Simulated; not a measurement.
# ε₂ of LiH by PBE, LDA and r²SCAN

LiH (space group Fm3̄m, No. 225); a = 4.074 Å. The same cell was run with PBE, LDA and r²SCAN on 12 × 12 × 12 k-points, from independent transitions between the bands. The plot shows ε₂.

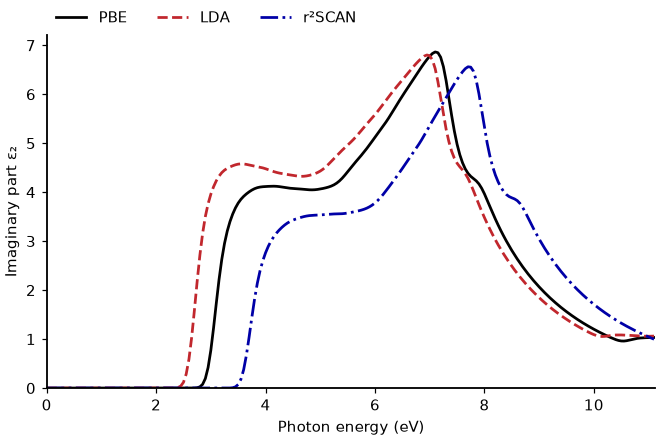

| functional | smallest vertical gap (eV) | ε∞ | one peak of ε₂ (eV) |
| --- | --- | --- | --- |
| PBE | 3.02 | 4.35 | 7.1 |
| LDA | 2.66 | 4.84 | 7.0 |
| r²SCAN | 3.66 | 3.74 | 7.7 |

r²SCAN opens the widest vertical gap, 3.66 eV, 1.00 eV more than LDA, and has the lowest ε∞. Small bumps can be left over from the k-mesh. Excitons are missing, so measured absorption is stronger near its onset. Local fields are left out. All of these functionals as a rule give too small a gap.

Unless a measurement is named, the values are calculated.

Measured cost of the runs behind these results (SCF and optical response, LiH, 2 atoms, k-mesh 9×9×9, dense mesh 12×12×12), all on 4 threads of Arm Neoverse V1, shared host:

| level | cutoff | wall time |
| --- | --- | --- |
| PBE | 420 eV | 1.6 s |
| LDA | 420 eV | 1.7 s |
| r2SCAN | 500 eV | 2.6 s |
